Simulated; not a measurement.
# V_C in SiC (F-43m), charge 0, part 2 of 2

Wanted: the geometry of V_C at charge 0 in SiC (F-43m), and the states that it brings. We take a cell of 64 host atoms with 1 C taken out.

Plane-wave PAW DFT, r2SCAN; relaxation and single points of a defect supercell.

So far: The structure; Geometry, r2SCAN.

## 3. Single point on the relaxed structure

Level of this step: plane-wave PAW DFT, r2SCAN; single point of a neutral defect supercell on the structure relaxed with r2SCAN; PAW set soft_1.

The relaxed structure is kept and the sampling changed to a 2×2×2 shifted mesh. This run also reports how far each state near the gap is spread.

The sampling is now a 2×2×2 shifted mesh.

q0.point/input.yaml

```yaml
crystal:
  checkpoint: "../q0.relax.run"
  host: checkpoint
basis:
  ecutwfc: 500
  xc_grid: 2
hamiltonian:
  xc: r2scan
  pseudopotentials: { kind: paw, paw: { folder: soft_1 } }
kpoints:
  mp_grid: { grid: [2, 2, 2], shift: [0.5, 0.5, 0.5] }
scf:
  occupations: { method: fermi_dirac, width: 0.01 }
  max_iter: 80
output:
  forces: true
  eigenvalues: true
  charged_corrections:
    epsilon: 7.06
    static_epsilon: 10.43
    defect_position: [0.375, 0.375, 0.375]
  eigenstates: { localisation: true }
  populations: true
  band_densities: [{ bands: [v1, v1] }, { bands: [c1, c1] }]
  write_density: true
  write_potential: true
  volumetric_format: npy
  elf: true
checkpoint:
  read: "../q0.relax.run"
  write: "../q0.point.run"
  compress: false
  write_wavefunctions: false
  write_every: 100000
```

The run is started by

```bash
$ dft run input.yaml --threads 8 --pin off --max-ram 15073MiB --backend cpu --events-out ev --progress --plain --runs-dir out
```

Numbers of over 12 decimals in the logs are rounded to 6 here.

What it wrote:

```text
[...]
crystal.checkpoint: the structure is that of <dir>, a `relax` run, at its step 8: its result, under r2scan at a charge of 0 e; 63 atoms read, 0 with a starting moment; crystal.structure_sha256 for this input is
[...]
Crystal: 63 atoms, lattice volume = 661.501 Å³
Basis set: ecut = 500 eV, 16831 PW (Γ), exchange–correlation on 128×128×128 points (8 copies of the dense FFT grid, shifted against one another)
Bands: 189, of which v1, the nominal top of the filled ones, is band 126 counted from 1 (125 counted from 0)
Symmetry: 1 space group operations
[...]
k-points: 4 of 8 (time reversal used)
[...]
SCF iter   6: F=-28265.886286 eV  HF=-28265.886286 eV  |F-HF|=3.08e-8  |Δ(HF+E_count)|=   6.30e-7  Δρ=3.41e-6  dr2=9.21e-8  dr2_τ=8.43e-9  ethr=3.97e-11  ⟨swp⟩=19.5  Hψ=6839  notcnv=0
SCF 1 converged in 6 iterations: F = -28265.886286 eV  dr2 = 9.21e-8
[...]
SCF converged after 6 iterations
Free energy (F): -28265.886286 eV
[...]
Internal energy: -28265.886286 eV  (E = F + TS)
E sigma→0 (E₀):  -28265.886286 eV
Fermi energy:    11.054620 eV
[...]
--- Forces (eV/Å), atoms counted from 1 ---
  atom   1  Si    -0.02981318    -0.02845614     0.03858365
  atom   2  Si    -0.08084957    -0.03164226     0.02709639
  [... 3 atoms left out ...]
  atom   6  C      0.06181509     0.06573915     0.10769974
  [... 4 atoms left out ...]
  atom  11  Si     0.29450616     0.16120401     0.02305886
  [... 1 atom left out ...]
  atom  13  C     -0.01034274     0.04707689     0.02372081
  [... 4 atoms left out ...]
  atom  18  Si    -0.09388247    -0.09970979    -0.17492327
  [... 1 atom left out ...]
  atom  20  C     -0.04954567    -0.04178167    -0.15584370
  [... 1 atom left out ...]
  atom  22  C     -0.04131756    -0.05161291    -0.15167641
  [... 10 atoms left out ...]
  atom  33  Si     0.15286594     0.28716342     0.02906265
  [... 3 atoms left out ...]
  atom  37  C      0.04732064    -0.00966653     0.02384721
  [... 7 atoms left out ...]
  atom  45  C     -0.02646711    -0.02862558    -0.05455671
  [... 10 atoms left out ...]
  atom  56  Si    -0.02465005    -0.02464152     0.10765159
  [... 7 atoms left out ...]
  max |Σ_I F_I| component: 3.15e-3 eV/Å
--- Band table (eV) ---
[...]
[... further k-points left out ...]
--- Löwdin populations: 63 sites ---
  site symbol       q [e]
     0     Si      2.9476
     1     Si      2.9487
  [... 3 atoms left out ...]
     5      C      4.9268
  [... 4 atoms left out ...]
    10     Si      3.2628
  [... 1 atom left out ...]
    12      C      4.9268
  [... 4 atoms left out ...]
    17     Si      3.2632
  [... 1 atom left out ...]
    19      C      4.9579
  [... 1 atom left out ...]
    21      C      4.9578
  [... 10 atoms left out ...]
    32     Si      3.2629
  [... 3 atoms left out ...]
    36      C      4.9268
  [... 7 atoms left out ...]
    44      C      4.9275
  [... 10 atoms left out ...]
    55     Si      3.2694
  [... 7 atoms left out ...]
  spilling = 0.010228 (of n_electrons = 252.000000)
--- Band densities, each state counted as filled ---
  window                                       electrons  max residual (eV)  cut levels
  bands: [v1, v1]                               2.000000             1.2e-9           0
  bands: [c1, c1]                               2.000000             2.6e-4           0
```

Wall time 53 s (8 threads of Arm Neoverse N1, shared host); peak memory 3.1 GiB; 6.8 min of CPU time.

In the SCF lines HF is the Harris–Foulkes energy and dr2 the Hartree energy of the density residual, in eV; the loop may stop once dr2 is under the threshold and the program's other checks hold. Hψ counts applications of the Hamiltonian.

Under r2SCAN at a 2×2×2 shifted mesh the largest force component on this structure is 0.29 eV/Å, so it isn't at rest in these settings.

From eigenstates.tsv, first k-point; energies on the run's zero. The participation number counts the atoms that a state is spread over, of 63; bands count from 0.

```csv
spin,band,energy (eV),occupation,participation,largest share on,share
both,120,8.463,2.00,31.7,C63,0.09
both,121,8.497,2.00,34.4,C63,0.09
both,122,8.651,2.00,43.1,C13,0.04
both,123,8.906,2.00,41.4,C45,0.05
both,124,8.952,2.00,41.2,C47,0.05
both,125,10.470,2.00,13.3,Si56,0.17
both,126,11.657,0.00,26.7,Si18,0.11
both,127,11.880,0.00,40.3,Si33,0.07
both,128,11.927,0.00,40.3,Si18,0.09
both,129,12.183,0.00,17.8,Si11,0.15
both,130,12.243,0.00,46.8,Si18,0.07
```

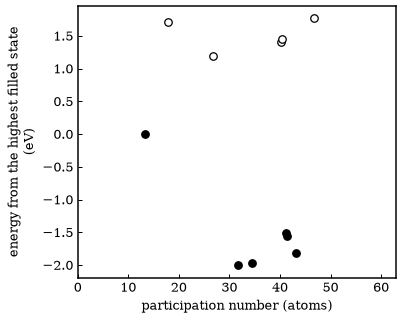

States next to the filling edge at the first k-point: energy against spread. Filled marks are occupied, open marks empty.

Under r2SCAN at the first k-point of a 2×2×2 shifted mesh, the highest filled state is spread over 13 of 63 atoms, and the lowest empty one, 1.19 eV above it, is spread over 27 of 63 atoms.

Valence electrons by atom (Löwdin), nearest atoms first, with the excess over far atoms of the same element, which can also hold differences between inequivalent host sites (the log counts sites from 0):

| atom | distance from the centre (Å) | electrons | excess |
| --- | --- | --- | --- |
| Si18 | 1.80 | 3.263 | 0.315 |
| Si56 | 1.87 | 3.269 | 0.321 |
| Si33 | 1.87 | 3.263 | 0.314 |
| Si11 | 1.87 | 3.263 | 0.314 |
| C45 | 2.97 | 4.927 | -0.042 |
| C6 | 2.97 | 4.927 | -0.043 |
| C13 | 2.98 | 4.927 | -0.043 |
| C37 | 2.98 | 4.927 | -0.043 |

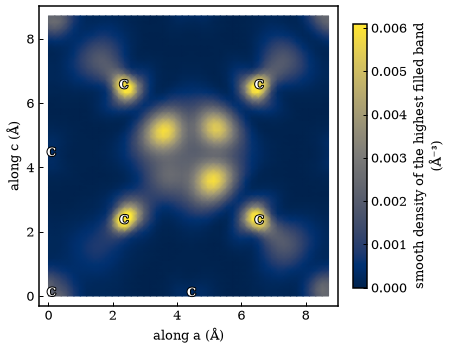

Smooth density of the highest filled band in the ac plane at fractional y = 0.375, through the centre, with atoms of C within 0.45 Å of it.

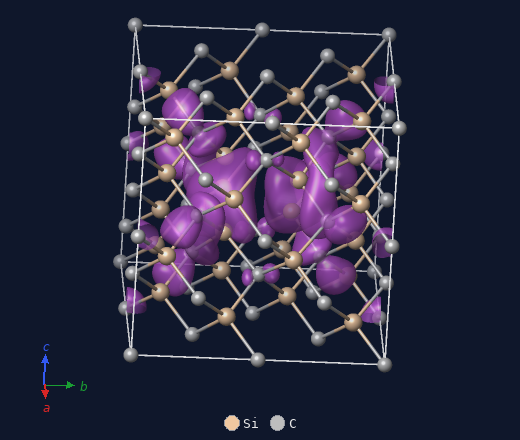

Surface of smooth density of the highest filled band = 0.0085 Å⁻³, which holds about 70 % of the integral of its size. Bonds to atoms that aren't drawn are left out.

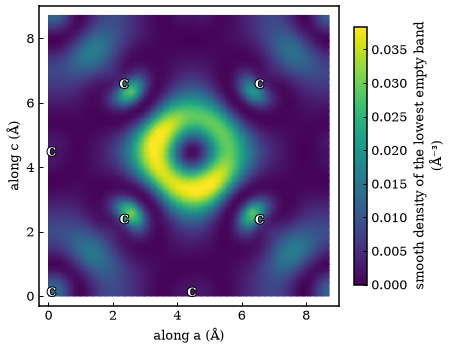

Smooth density of the lowest empty band in the ac plane at fractional y = 0.375, through the centre, with atoms of C within 0.45 Å of it.

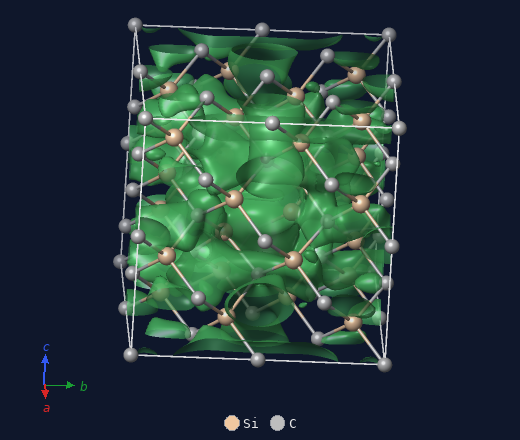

Surface of smooth density of the lowest empty band = 0.003 Å⁻³, which holds about 70 % of the integral of its size. Bonds to atoms that aren't drawn are left out.

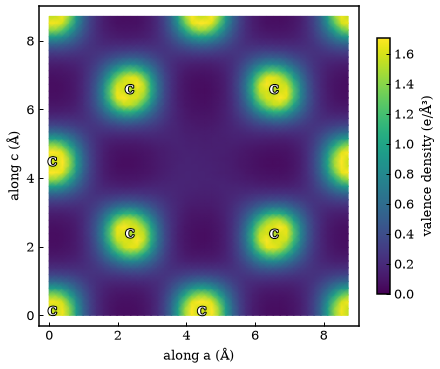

Valence density in the ac plane at fractional y = 0.375, through the centre, with atoms of C within 0.45 Å of it. It is the smooth field of the valence electrons, not physical close to the nuclei.

## 4. Outcome

| Quantity | Value |
| --- | --- |
| charge | 0 |
| total moment | none, the run has no spin polarisation |
| energy gained in the first finished relaxation of this state as set up | 2.63 eV, from the randomly displaced start |
| largest displacement from the ideal sites | 0.22 Å |
| atoms nearest to the centre | Si 1.80, Si 1.87, Si 1.87, Si 1.87, C 2.97, C 2.97, C 2.98, C 2.98 Å |
| highest filled state at the first k-point | spread over 13 of 63 atoms |
| lowest empty state at the first k-point | 1.19 eV above it, spread over 27 of 63 atoms |

At charge 0 the cell relaxes by 2.63 eV from its start (a figure that depends in part on that start) in its first finished relaxation; after the last one (r2SCAN) atoms stand up to 0.22 Å from the ideal sites; at the first k-point the highest filled state is spread over 13 of 63 atoms and the lowest empty one lies 1.19 eV above it. place-levels (r2SCAN) holds charge 0 at 0 μB, and puts (+1/0) at 1.51 eV and (0/−1) at 2.04 eV (with band filling) above the valence top, with a gap of 1.69 eV. The energy fell by 2.631 eV from the randomly displaced start; against the sites as typed, Si18 ends farthest off, by 0.22 Å, once the mean shift is taken out. What this leaves open: the images are only 8.7 Å apart; r2SCAN makes the gap too small and tends to spread out bound carriers; force components of up to 0.29 eV/Å remain in a run at the final settings.

[Logs are printed without paths, hosts, clocks, repeated set-up lines and the standing remarks that a program may print on its own settings, such as how far it seeks lower states.]

[Hosts, paths, dates, database ids (printed as entryN), source tags and the programs' standing remarks are cut or masked in the printed files.]

[A defect's name tells the site on which it was built; relaxed atoms can leave that site.]

[For some hosts the program warned that the k-mesh of the response run may be too coarse for force constants and the static dielectric constant; such warnings are not shown here.]
